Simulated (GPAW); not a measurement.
# X-ray absorption near the K edge of K with and without a core hole

K (space group Fm3̄m, No. 225), with a = 6.784 Å. The potassium K edge was computed with LDA in GPAW, from dipole transitions into the empty bands. Each line is drawn as a Gaussian of 0.9 eV full width that widens to 3.5 eV at 25 eV.

Both curves are for the same site and scaled to the same mean over the first 20 eV, so a change of the whole doesn't show. Each counts energy from its own Fermi level.

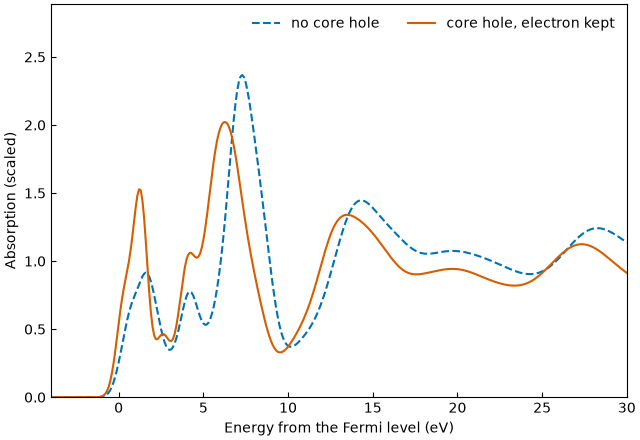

With the hole, the first 6 eV of the scaled curve hold 1.6 times the weight that they hold without it. Point by point the curves differ by up to 46 % of the greatest height. A core hole attracts the excited electron and pulls the empty states of its atom down. The cell is small for a core hole: its images are 6.8 Å away. This is not the usual form of K, which has the space group Im3̄m.

Measured cost of the runs behind these results (GPAW, LDA, K, cutoff 430 eV), all on 4 MPI ranks of Arm Neoverse N1, shared host:

| run | atoms | k-mesh | spectrum's k-mesh | empty bands | core hole | wall time |
| --- | --- | --- | --- | --- | --- | --- |
| SCF | 1 | 6×6×6 | – | – | – | 5 s |
| core-level spectrum | 1 | 9×9×9 | 8×8×8 | 50 | – | 25 s |
| core-level spectrum | 4 | 4×4×4 | 5×5×5 | 188 | XCH | 4.3 min |
